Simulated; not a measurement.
# Structure of LuCuS₂

LuCuS₂, trigonal, space group P3m1 (No. 156), a = 3.799 Å and c = 5.989 Å. The picture shows the structure after relaxing cell and atoms with PBEsol.

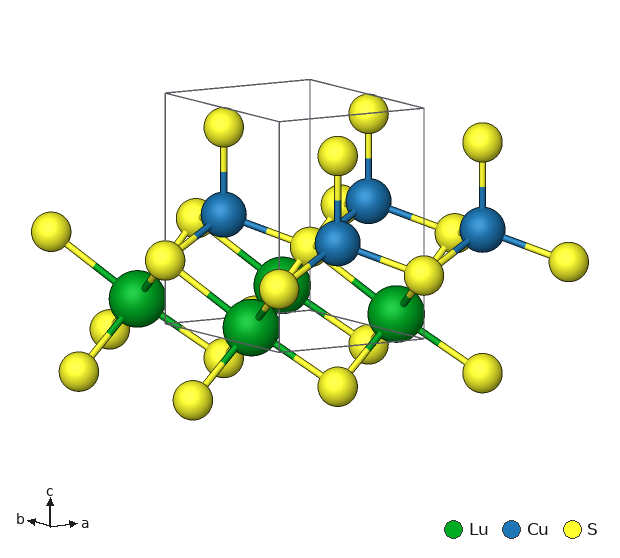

The frame is the conventional cell. Atoms beyond the cell are drawn where they complete the neighbours of those inside.

Each Lu has six S neighbours, 2.60–2.72 Å away, at the corners of an octahedron. Each Cu has four S neighbours, 2.27–2.30 Å away, at the corners of a tetrahedron. The LuS₆ octahedra share edges with one another. The CuS₄ tetrahedra share corners with one another. Taken together, the bonds run through the whole crystal in three dimensions.

With 1 formula unit in a cell of 74.9 Å³ the density is 6.71 g/cm³. The structure is taken as given: this run doesn't tell whether it is the form that the compound takes at room conditions.

Measured cost: 11 s on 4 threads of Arm Neoverse V2, shared host (cell relaxation, PBEsol, LuCuS2, 4 atoms, k-mesh 9×9×6, cutoff 420 eV).
